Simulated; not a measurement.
**N on a AlN(100) slab cut from the P6_3mc phase: a line through a two-coordinate scan**

One line of a two-coordinate grid on N on a AlN(100) slab cut from the P6_3mc phase (8 atoms of substrate and one adsorbate in a 1 × 1 cell): position of N9 along the second surface vector, from above N8 is varied, at position of N9 along the first surface vector, from above N8 = 0.000.

Program: an electronic-structure code. Level of theory: DFT PBE, scalar-relativistic, plane waves, PAW. These are calculated values, not measurements.

1 further run of the same task is left out (set aside as unsound or not needed).

### Step 1. Starting point

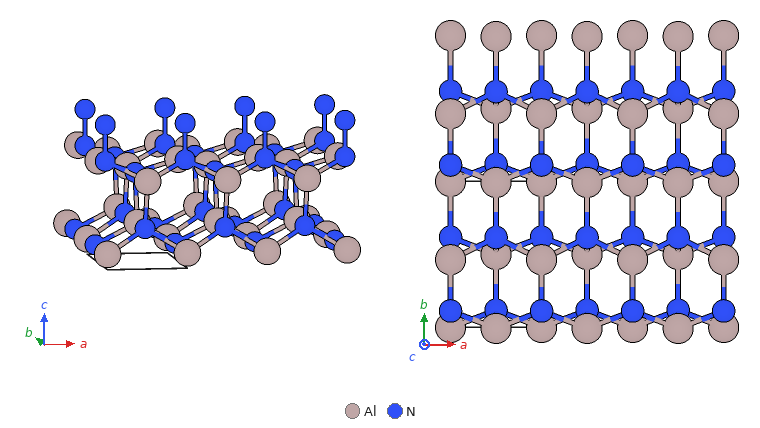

The starting structure, seen from the side (left, normal up) and from above (right) (aluminium light grey, nitrogen blue; 3×2 surface cells, with atoms on the cell's edges repeated; the outline under the slab is one cell, and the vacuum is left out).

Coordinates:

```cif
data_structure
_symmetry_space_group_name_H-M 'Pm'
_symmetry_Int_Tables_number 6
_cell_length_a 5.0173
_cell_length_b 3.1298
_cell_length_c 19.0620
_cell_angle_alpha 90.000
_cell_angle_beta 90.000
_cell_angle_gamma 90.000
_cell_volume 299.33
loop_
_atom_site_label
_atom_site_type_symbol
_atom_site_symmetry_multiplicity
_atom_site_Wyckoff_symbol
_atom_site_fract_x
_atom_site_fract_y
_atom_site_fract_z
_atom_site_occupancy
Al1 Al 1 a 0.99827 0.00000 0.20984 1
N1 N 1 a 0.61673 0.00000 0.20984 1
Al2 Al 1 b 0.49827 0.50000 0.25724 1
N2 N 1 b 0.11673 0.50000 0.25724 1
Al3 Al 1 b 0.99152 0.50000 0.35770 1
N3 N 1 b 0.61437 0.50000 0.35641 1
Al4 Al 1 a 0.46243 0.00000 0.38681 1
N4 N 1 a 0.11123 0.00000 0.39671 1
N5 N 1 a 0.11123 0.00000 0.47120 1
```

This is the geometry of the first run shown, built on a cell relaxed beforehand with the same method.

### Step 2. What is varied

Atoms count from 1 in the order of the input.

N is moved over the surface cell; relaxed at each place: the height of the adsorbate's atoms; substrate rigid; the origin of the map has the adsorbate above N8.

- position of N9 along the first surface vector, from above N8: 6 values from 0.000 to 0.833, periodic
- position of N9 along the second surface vector, from above N8: 6 values from 0.000 to 0.833, periodic

Relaxed at each point: the height of the adsorbate's atoms; substrate rigid. Points are written as (first, second).

The two vectors of the plane (Å): (3.130, 0.000, 0.000); (0.000, 5.017, 0.000).

### Step 3. Grid point (0/6, 0/6) of the map's two axes

input.yaml reads:

```yaml
crystal:
  lattice:
    - [3.1297683445, 0.0, 0.0]
    - [0.0, 5.0173032419, 0.0]
    - [0.0, 0.0, 19.0620320396]
  atoms:
    - { symbol: Al, position: [0.0, 0.998271495, 0.2098412169] }
    - { symbol: "N", position: [0.0, 0.616728505, 0.2098412169] }
    - { symbol: Al, position: [0.5, 0.498271495, 0.257238383] }
    - { symbol: "N", position: [0.5, 0.116728505, 0.257238383] }
    - { symbol: Al, position: [0.5, 0.9915197257, 0.3577010219] }
    - { symbol: "N", position: [0.5, 0.6143669392, 0.3564124135] }
    - { symbol: Al, position: [0.0, 0.4624332462, 0.386809753] }
    - { symbol: "N", position: [0.0, 0.1112303975, 0.3967065014] }
    - { symbol: "N", position: [0.0, 0.1112303975, 0.4712001334], spin: 3.0 }
basis:
  ecutwfc: 420
kpoints:
  mp_grid: { grid: [9, 6, 1] }
hamiltonian:
  xc: pbe
  pseudopotentials: { kind: paw, paw: { folder: soft_1 } }
scf:
  occupations: { method: gaussian, width: 0.05 }
output:
  forces: true
  eigenvalues: true
  populations: true
magnetization:
  spin_polarized: true
relax:
  adjacent_minimum: "off"
  f_tol: 0.025
  max_steps: 16
  constraints: [{ sites: [0, 1, 2, 3, 4, 5, 6, 7] }, { sites: [8], fix: xy }]
efield:
  axis: 3
  dipole_correction: true
  ramp_width: 0.04
```

The run is started by

```console
> dft run input.yaml --threads 2 --pin off --max-ram 6144MiB --backend cpu --events-out ev --progress --plain --runs-dir out
```

Standard output:

```text
Warning: RAYON_NUM_THREADS=2 ignored (pool sized by the plan → 2); use --threads N
Engine: dft, aarch64-unknown-linux-gnu
Pseudopotentials: kind: paw
Pseudopotential: Al, paw, valence charge 3, recommended cutoff 420 eV (normal), <dir>
Pseudopotential: N, paw, valence charge 5, recommended cutoff 420 eV (normal), <dir>
Functional definition: PBE
  parameter kappa = 0.804
  parameter beta = 0.06672455060314922
  exchange = pbe_x(kappa = kappa, mu = beta*pi^2/3)
  correlation = pbe_c(beta = beta)
Crystal: 9 atoms, lattice volume = 299.331 Å³
Basis set: ecut = 420 eV, 5877 PW (Γ), exchange–correlation on 48×72×256 points (8 copies of the dense FFT grid, shifted against one another)
Bands: 29, of which v1, the nominal top of the filled ones, is band 19 counted from 1 (18 counted from 0)
Symmetry: 2 space group operations
k-points: 20 of 54 (time reversal used)
Non-local potential: Al, projectors of the file, l = 0: 2, l = 1: 2, l = 2: 1
Non-local potential: N, projectors of the file, l = 0: 2, l = 1: 2, l = 2: 1
PAW form: soft (Blöchl's): semilocal exchange-correlation on the pseudo side does not see the compensation charge
PAW one-centre angular grid: Al, 110 points (default); XC on 64 Gauss nodes
PAW one-centre angular grid: N, 110 points (default); XC on 64 Gauss nodes
Initial density: superposition of atomic densities (neutral atoms: chi_scale 0, normalization atom)
Starting moments: Σ|m| = 3 μB on 1 of 9 sites
Initial wavefunctions: pseudopotential atomic-orbital guess
Functional: x = pbe(κ = 0.804, μ = 0.2195149727645171), c = pbe(β = 0.06672455060314922)
SCF iter   1: F=—  HF=-4081.990477 eV  |F-HF|=—  |Δ(HF+E_count)|=         —  Δρ=5.53e-2 (↑5.17e-2 ↓5.53e-2)  dr2=3.65e1  dr2_m=1.43e0  M=1.197 μB ∫|m|=1.519 μB  β_m=0.30  ethr=3.10e-3  p=-0.000 e·Å  D=-2.49e-6 V/Å  ΔV_dip=0.00 eV  dr2_dipole=9.87e-2  V_vac-E_F(+/−)=6.45/6.45 eV  ⟨swp⟩=9.4  Hψ=7343  notcnv=0  defer=11
efield: sawtooth ramp at fractional position 0.8205 (placed from the atoms, in the widest stretch of the axis that holds none; the zero of the levels goes with the place), width 0.0400; the density the first Hamiltonian is built on has a dipole p = -0.000 e·Å; the dipole correction subtracts the counter field D = -2.49e-6 V/Å, which shifts the + side's vacuum level by +0.00 eV against the − side's; the planar-averaged density in the ramp window peaks in size at 1.4e-6 e/Å³
preconditioner: auto → LDOS  [metal: Δε(μ)=0.026 eV  Ē_g=11.917 eV  σ=0.050 eV  W_gap=0.28  n_scr=28 (ndim 8)  ℏωp=11.9 eV  f_vac=0.562  D(μ)=3.51/eV (n_scr^D=18)]
spin=Collinear: LDOS preconditioning applied to the charge; magnetization (m = ρ↑ − ρ↓) channel mixes plain (no charge-response kernel on spin).
SCF iter   2: F=—  HF=-4074.746852 eV  |F-HF|=—  |Δ(HF+E_count)|=    7.24e0  Δρ=3.40e-2 (↑2.77e-2 ↓3.40e-2)  dr2=1.14e1  dr2_m=8.83e-1  M=1.037 μB ∫|m|=1.358 μB  β_m=0.30  ethr=3.10e-3  p=-0.065 e·Å  D=-3.95e-2 V/Å  ΔV_dip=0.75 eV  dr2_dipole=5.15e-1  V_vac-E_F(+/−)=6.49/5.73 eV  ⟨swp⟩=3.7  Hψ=3134  notcnv=0  defer=205  κ⁻¹=1.0e0(r=1)
SCF iter   3: F=—  HF=-4072.431936 eV  |F-HF|=—  |Δ(HF+E_count)|=    2.31e0  Δρ=1.53e-2 (↑1.50e-2 ↓1.53e-2)  dr2=2.76e0  dr2_m=2.89e-1  M=1.473 μB ∫|m|=1.605 μB  β_m=0.30  ethr=3.10e-3  p=-0.254 e·Å  D=-1.54e-1 V/Å  ΔV_dip=2.93 eV  dr2_dipole=6.57e-1  V_vac-E_F(+/−)=6.61/3.68 eV  ⟨swp⟩=3.4  Hψ=2673  notcnv=0  defer=192  κ⁻¹=4.4e-1(r=2)
SCF iter   4: F=—  HF=-4072.315986 eV  |F-HF|=—  |Δ(HF+E_count)|=   1.16e-1  Δρ=1.62e-2 (↑1.20e-2 ↓1.62e-2)  dr2=1.39e0  dr2_m=2.62e-1  M=1.164 μB ∫|m|=1.366 μB  β_m=0.30  ethr=3.10e-3  p=-0.206 e·Å  D=-1.25e-1 V/Å  ΔV_dip=2.38 eV  dr2_dipole=3.69e-2  V_vac-E_F(+/−)=6.41/4.03 eV  ⟨swp⟩=2.2  Hψ=1381  notcnv=0  defer=174  κ⁻¹=1.8e-2(r=3)
SCF iter   5: F=—  HF=-4072.198974 eV  |F-HF|=—  |Δ(HF+E_count)|=   1.17e-1  Δρ=8.52e-3 (↑7.15e-3 ↓8.52e-3)  dr2=4.40e-1  dr2_m=1.16e-1  M=1.284 μB ∫|m|=1.458 μB  β_m=0.30  ethr=3.10e-3  p=-0.242 e·Å  D=-1.46e-1 V/Å  ΔV_dip=2.78 eV  dr2_dipole=8.75e-2  V_vac-E_F(+/−)=6.29/3.50 eV  ⟨swp⟩=3.3  Hψ=2118  notcnv=0  defer=173  κ⁻¹=2.1e-3(r=4)
SCF iter   6: F=—  HF=-4072.223561 eV  |F-HF|=—  |Δ(HF+E_count)|=   2.46e-2  Δρ=8.31e-3 (↑5.06e-3 ↓8.31e-3)  dr2=2.74e-1  dr2_m=1.01e-1  M=1.130 μB ∫|m|=1.344 μB  β_m=0.30  ethr=1.19e-3  p=-0.203 e·Å  D=-1.23e-1 V/Å  ΔV_dip=2.34 eV  dr2_dipole=5.85e-2  V_vac-E_F(+/−)=6.08/3.74 eV  ⟨swp⟩=2.3  Hψ=1584  notcnv=0  defer=176  κ⁻¹=1.2e-3(r=5)
SCF iter   7: F=—  HF=-4072.256073 eV  |F-HF|=—  |Δ(HF+E_count)|=   3.25e-2  Δρ=5.70e-3 (↑3.59e-3 ↓5.70e-3)  dr2=8.50e-2  dr2_m=5.17e-2  M=1.165 μB ∫|m|=1.350 μB  β_m=0.30  ethr=7.40e-4  p=-0.202 e·Å  D=-1.22e-1 V/Å  ΔV_dip=2.32 eV  dr2_dipole=1.80e-2  V_vac-E_F(+/−)=6.06/3.73 eV  ⟨swp⟩=2.2  Hψ=1438  notcnv=0  defer=173  κ⁻¹=2.4e-4(r=6)
SCF iter   8: F=—  HF=-4072.271195 eV  |F-HF|=—  |Δ(HF+E_count)|=   1.51e-2  Δρ=4.16e-3 (↑2.74e-3 ↓4.16e-3)  dr2=3.53e-2  dr2_m=2.79e-2  M=1.182 μB ∫|m|=1.351 μB  β_m=1.20  ethr=2.30e-4  p=-0.207 e·Å  D=-1.25e-1 V/Å  ΔV_dip=2.39 eV  dr2_dipole=2.84e-3  V_vac-E_F(+/−)=6.08/3.69 eV  ⟨swp⟩=2.1  Hψ=1334  notcnv=0  defer=173
Mixer restart at iter 8: flushing history
spin-set hold released at iteration 8 (site moments contracting): the magnetisation degrees of freedom join the quasi-Newton model from the next iteration; the mixer history was flushed
SCF iter   9: F=—  HF=-4072.290976 eV  |F-HF|=—  |Δ(HF+E_count)|=   1.98e-2  Δρ=2.31e-3 (↑1.21e-3 ↓2.31e-3)  dr2=6.93e-2  dr2_m=1.59e-3  M=1.138 μB ∫|m|=1.306 μB  β_m=0.35  ethr=9.54e-5  p=-0.207 e·Å  D=-1.25e-1 V/Å  ΔV_dip=2.38 eV  dr2_dipole=1.86e-2  V_vac-E_F(+/−)=6.14/3.76 eV  ⟨swp⟩=2.0  Hψ=2047  notcnv=0  defer=173
density mixer auto → msr1: a metal under ldos (density of states about μ 0.66 of a free-electron gas's, 28 screened modes)
SCF iter  10: F=—  HF=-4072.292813 eV  |F-HF|=—  |Δ(HF+E_count)|=   1.84e-3  Δρ=2.25e-3 (↑9.26e-4 ↓2.25e-3)  dr2=5.05e-2  dr2_m=2.58e-3  M=1.148 μB ∫|m|=1.311 μB  β_m=0.67  ethr=9.54e-5  p=-0.207 e·Å  D=-1.25e-1 V/Å  ΔV_dip=2.39 eV  dr2_dipole=1.26e-2  V_vac-E_F(+/−)=6.14/3.75 eV  ⟨swp⟩=1.0  Hψ=1222  notcnv=0  defer=173
SCF iter  11: F=—  HF=-4072.295308 eV  |F-HF|=—  |Δ(HF+E_count)|=   2.50e-3  Δρ=9.91e-4 (↑4.83e-4 ↓9.91e-4)  dr2=8.97e-3  dr2_m=5.34e-4  M=1.166 μB ∫|m|=1.305 μB  β_m=0.83  ethr=9.54e-5  p=-0.211 e·Å  D=-1.28e-1 V/Å  ΔV_dip=2.43 eV  dr2_dipole=2.30e-3  V_vac-E_F(+/−)=6.18/3.75 eV  ⟨swp⟩=2.2  Hψ=1428  notcnv=0  defer=173
SCF iter  12: F=—  HF=-4072.298085 eV  |F-HF|=—  |Δ(HF+E_count)|=   2.78e-3  Δρ=3.90e-4 (↑2.90e-4 ↓3.90e-4)  dr2=8.15e-4  dr2_m=1.51e-4  M=1.180 μB ∫|m|=1.312 μB  β_m=0.84  ethr=2.42e-5  p=-0.214 e·Å  D=-1.29e-1 V/Å  ΔV_dip=2.46 eV  dr2_dipole=2.08e-5  V_vac-E_F(+/−)=6.19/3.73 eV  ⟨swp⟩=2.6  Hψ=1983  notcnv=0  defer=173
SCF iter  13: F=—  HF=-4072.298410 eV  |F-HF|=—  |Δ(HF+E_count)|=   3.25e-4  Δρ=3.67e-4 (↑1.14e-4 ↓3.67e-4)  dr2=3.67e-4  dr2_m=1.18e-4  M=1.182 μB ∫|m|=1.318 μB  β_m=0.92  ethr=2.20e-6  p=-0.214 e·Å  D=-1.29e-1 V/Å  ΔV_dip=2.46 eV  dr2_dipole=3.86e-6  V_vac-E_F(+/−)=6.19/3.73 eV  ⟨swp⟩=2.0  Hψ=2031  notcnv=0  defer=173
SCF iter  14: F=—  HF=-4072.298622 eV  |F-HF|=—  |Δ(HF+E_count)|=   2.12e-4  Δρ=3.12e-4 (↑9.53e-5 ↓3.12e-4)  dr2=3.05e-4  dr2_m=8.16e-5  M=1.182 μB ∫|m|=1.321 μB  β_m=0.96  ethr=9.92e-7  p=-0.214 e·Å  D=-1.29e-1 V/Å  ΔV_dip=2.46 eV  dr2_dipole=3.13e-6  V_vac-E_F(+/−)=6.19/3.73 eV  ⟨swp⟩=2.0  Hψ=1687  notcnv=0  defer=173
SCF iter  15: F=—  HF=-4072.298775 eV  |F-HF|=—  |Δ(HF+E_count)|=   1.53e-4  Δρ=2.49e-4 (↑8.88e-5 ↓2.49e-4)  dr2=2.15e-4  dr2_m=5.27e-5  M=1.182 μB ∫|m|=1.324 μB  β_m=0.98  ethr=8.25e-7  p=-0.213 e·Å  D=-1.29e-1 V/Å  ΔV_dip=2.46 eV  dr2_dipole=3.43e-6  V_vac-E_F(+/−)=6.19/3.73 eV  ⟨swp⟩=2.0  Hψ=1723  notcnv=0  defer=173
SCF iter  16: F=—  HF=-4072.298944 eV  |F-HF|=—  |Δ(HF+E_count)|=   1.69e-4  Δρ=1.63e-4 (↑8.80e-5 ↓1.63e-4)  dr2=1.74e-4  dr2_m=2.01e-5  M=1.182 μB ∫|m|=1.327 μB  β_m=0.96  ethr=5.81e-7  p=-0.213 e·Å  D=-1.29e-1 V/Å  ΔV_dip=2.46 eV  dr2_dipole=4.96e-6  V_vac-E_F(+/−)=6.19/3.73 eV  ⟨swp⟩=2.5  Hψ=1781  notcnv=0  defer=173
SCF iter  17: F=—  HF=-4072.299025 eV  |F-HF|=—  |Δ(HF+E_count)|=   8.11e-5  Δρ=8.19e-5 (↑6.61e-5 ↓8.19e-5)  dr2=7.55e-5  dr2_m=2.61e-6  M=1.182 μB ∫|m|=1.330 μB  β_m=0.79  ethr=4.71e-7  p=-0.213 e·Å  D=-1.29e-1 V/Å  ΔV_dip=2.46 eV  dr2_dipole=1.17e-7  V_vac-E_F(+/−)=6.19/3.73 eV  ⟨swp⟩=2.8  Hψ=1976  notcnv=0  defer=173
SCF iter  18: F=-4072.299017 eV  HF=-4072.299018 eV  |F-HF|=4.85e-7  |Δ(HF+E_count)|=   7.80e-6  Δρ=1.95e-5 (↑1.54e-5 ↓1.95e-5)  dr2=3.35e-6  dr2_m=4.01e-7  M=1.182 μB ∫|m|=1.331 μB  ethr=4.22e-8  p=-0.213 e·Å  D=-1.29e-1 V/Å  ΔV_dip=2.46 eV  dr2_dipole=3.34e-7  V_vac-E_F(+/−)=6.18/3.73 eV  ⟨swp⟩=17.6  Hψ=9263  notcnv=0
SCF 1 converged in 18 iterations: F = -4072.299017 eV  dr2 = 3.35e-6
relax step   1: F+E_penalty+E_count = -4072.29901706 eV  Δ(F+E_penalty+E_count) = +0.000e0 eV  max|allowed force component| = 5.002e-1 eV/Å  Δτ_max = 0.0000 Å  (18 SCF iters, dr2 threshold 1.56e-5 eV, accepted)
[... 19 lines left out ...]
relax step   2: F+E_penalty+E_count = -4072.30232675 eV  Δ(F+E_penalty+E_count) = -3.310e-3 eV  max|allowed force component| = 3.130e-1 eV/Å  Δτ_max = 0.0082 Å  (8 SCF iters, dr2 threshold 1.56e-5 eV, accepted)
[... 20 lines left out ...]
relax step   3: F+E_penalty+E_count = -4072.30460550 eV  Δ(F+E_penalty+E_count) = -2.279e-3 eV  max|allowed force component| = 2.017e-2 eV/Å  Δτ_max = 0.0138 Å  (10 SCF iters, dr2 threshold 6.12e-6 eV, accepted)
[... 17 lines left out ...]
relax step   4: F+E_penalty+E_count = -4072.30460632 eV  Δ(F+E_penalty+E_count) = -8.249e-7 eV  max|allowed force component| = 2.089e-2 eV/Å  Δτ_max = 0.0000 Å  (9 SCF iters, accepted)
SCF converged after 9 iterations
Stability not checked: this state was not tested for a lower state beside it, because the mixer in use, unlike msr1, does not test its closes by its own steps (another_mixer; see scf.mixing.algorithm and scf.lower_state_search)
Magnetization: 1.1834 μB (19.0917 up, 17.9083 down)
Absolute magnetization: 1.3370 μB (∫|ρ↑−ρ↓|, with the PAW one-centre terms)
Spin contamination: 0.0346 ħ² per cell (⟨S²⟩ above its minimum at these occupations)
Per-site moments (μB) at R_I (Å): [(-0.00027628268702734645, 0.7846595501556954), (0.004284564378972662, 0.7846595501556956), (-0.0006094278832906138, 0.7846595501556956), (0.0036741790008574596, 0.7846595501556954), (0.01397229659997213, 0.7563994903212699), (0.0016091853451447862, 0.7567666138438721), (-0.0019806895613481202, 0.7310164572814282), (0.04770455336385843, 0.5948078115678759), (0.5689336460564336, 0.5948078115678759)]
Free energy (F): -4072.304606 eV
Harris-Foulkes:  -4072.304606 eV  (|F-HF|=2.93e-8)
Internal energy: -4072.300747 eV  (E = F + TS)
E sigma→0 (E₀):  -4072.302677 eV
Entropy (-TS):   -0.003859 eV (-0.429 meV/atom)
Fermi energy:    -0.437862 eV
Dipole field:    D = -0.129532 V/Å  (p = -0.214272 e·Å, saw-weighted, corrected)
Work function:   Φ+ = 6.1894 eV   Φ− = 3.7203 eV
Levels:          The Fermi level and band energies are counted from a zero that moves with the ramp; work functions are not
--- Per-component energies (eV) ---
  E_band       = -301.674474
  E_kinetic    = 738.798883
  E_local      = -12793.370367  (includes V_loc(G=0)·N_el)
  E_nonlocal   = 215.956857
  E_hartree    = 6073.149109
  E_xc         = -448.473094
  E_vxc        = -493.437751  (∫ρ·V_xc dr)
  E_paw        = -2517.559330  (= ΣΔE_a)
  E_vpaw       = -114.713402  (= ΣTr[D̂ρ^β])
  E_aug_tail   = 0.004235  (compensation charges beyond the density's cutoff)
  E_efield     = 0.013878  (sawtooth field / dipole correction)
  E_vefield    = -1.211113  (∫n·V_field dr)
  E_ewald      = 4659.179085
  E_smearing   = -0.003859  (= −TS)
  E_closure    = 0.000000  (closes the sum)
  Σ components = -4072.304606   (vs F -4072.304606, Δ=0.00e0)
--- Forces (eV/Å), atoms counted from 1 ---
  atom   1  Al     0.00000000    -1.63944354     1.44677582
  atom   2  N      0.00000000     0.57300521     1.09415010
  atom   3  Al     0.00000000     0.93913023    -2.31201206
  atom   4  N      0.00000000     0.17842701     0.38543722
  atom   5  Al     0.00000000    -1.40958185    -1.86654495
  atom   6  N      0.00000000    -0.15202549     0.21137102
  atom   7  Al     0.00000000     1.75048535     1.78332300
  atom   8  N      0.00000000    -1.44361865    -0.76343126
  atom   9  N      0.00000000     1.20361390     0.02089448
  max |Σ_I F_I| component: 3.66e-5 eV/Å
--- Band table (eV; the first three rows and the last of 40) ---
  k-point 0 ↑: bands = ["-20.5503", "-17.5306", "-16.5697", "-14.5120", "-13.2093", "-9.2439", "-7.5803", "-7.0138", "-6.7204", "-6.3702", "-5.4676", "-5.2463", "-5.0041", "-4.2112", "-3.5006", "-2.5103", "-2.2937", "-1.2467", "-0.8635", "-0.8004", "0.9104", "2.3704", "2.8559", "3.1465", "3.5040", "4.5048", "4.9297", "5.3036", "5.6820"]
[... 3 lines left out ...]
--- Relaxed structure (4 steps of the walk, 4 accepted, 0 SCFs on fresh bases) ---
  F+E_penalty+E_count = -4072.30460632 eV   max|allowed force component| = 2.089e-2 eV/Å
  atoms:
    - { symbol: Al, position: [0.0, 0.998271495, 0.2098412169] }
    - { symbol: N, position: [0.0, 0.616728505, 0.2098412169] }
    - { symbol: Al, position: [0.5, 0.49827149499999995, 0.257238383] }
    - { symbol: N, position: [0.5, 0.11672850499999998, 0.257238383] }
    - { symbol: Al, position: [0.5, 0.9915197257, 0.3577010219] }
    - { symbol: N, position: [0.5, 0.6143669392, 0.3564124135] }
    - { symbol: Al, position: [0.0, 0.4624332462, 0.386809753] }
    - { symbol: N, position: [0.0, 0.11123039750000001, 0.3967065014] }
    - { symbol: N, position: [0.0, 0.11123039750000001, 0.47235207413212393] }
--- Löwdin populations: 9 sites ---
  site symbol       q [e]    m [muB]
     0     Al      1.9544    -0.0043
     1      N      5.9530     0.0058
     2     Al      2.0012    -0.0049
     3      N      6.0064     0.0059
     4     Al      1.8622     0.0259
     5      N      6.0326     0.0018
     6     Al      1.8639    -0.0618
     7      N      5.6930     0.0724
     8      N      5.2809     1.1292
  spilling = 0.009524 (of n_electrons = 37.000000)
```

Run time: 3.3 min. Hardware: 2 threads of Arm Neoverse N1, shared host; peak memory 0.64 GiB.

Step by step:

```csv
step,energy from step 1 (eV/cell),largest force component (eV/Å)
1,0.0000,0.5002
2,-0.0033,0.3130
3,-0.0056,0.0202
4,-0.0056,0.0209
```

Step 1 is the start.

The cell repeats along c, and a dipole correction in the vacuum removes the field between the copies.

Atoms 1, 2, 3, 4, 5, 6, 7, 8 (counted from 1; the input counts from 0) are held at their places.

From the log: work function 6.19 eV (top face), 3.72 eV (bottom face); dipole along +c -0.214 e·Å per cell.

(Part 1 of 4 ends here.)
